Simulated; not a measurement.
# Optical absorption of NaH by PBE, r²SCAN and LDA

NaH, cubic, space group Fm3̄m (No. 225); a = 4.880 Å. The same cell was run with PBE, r²SCAN and LDA on 10 × 10 × 10 k-points, for independent particles. The plot shows ε₂.

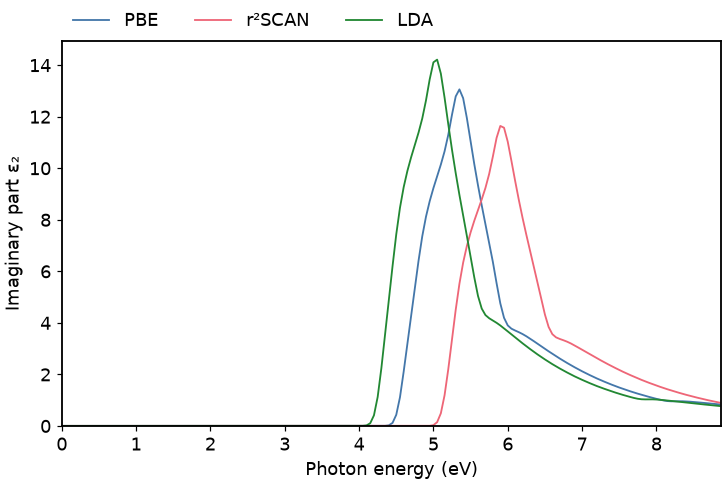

| functional | smallest vertical gap (eV) | ε∞ | one peak of ε₂ (eV) |
| --- | --- | --- | --- |
| PBE | 4.56 | 3.17 | 5.3 |
| r²SCAN | 5.14 | 2.84 | 5.9 |
| LDA | 4.27 | 3.46 | 5.0 |

r²SCAN opens the widest vertical gap, 5.14 eV, 0.87 eV more than LDA, and has the lowest ε∞. Small bumps can be left over from the k-mesh. The attraction between electron and hole is left out; with a gap this wide it binds excitons that shape the first part of a measured spectrum. Local fields are left out. With PBE the smallest gap of all, 3.71 eV on the mesh, is indirect; the weak absorption that sets in there needs phonons and is missing here. All of these functionals as a rule give too small a gap.

Unless a measurement is named, the values are calculated.

Run times and hardware (SCF and optical response, NaH, 2 atoms, k-mesh 8×8×8, dense mesh 10×10×10), all on 4 threads of Arm Neoverse N1, shared host:

| level | cutoff | wall time |
| --- | --- | --- |
| PBE | 420 eV | 3.9 s |
| LDA | 420 eV | 3.8 s |
| r2SCAN | 500 eV | 7.2 s |
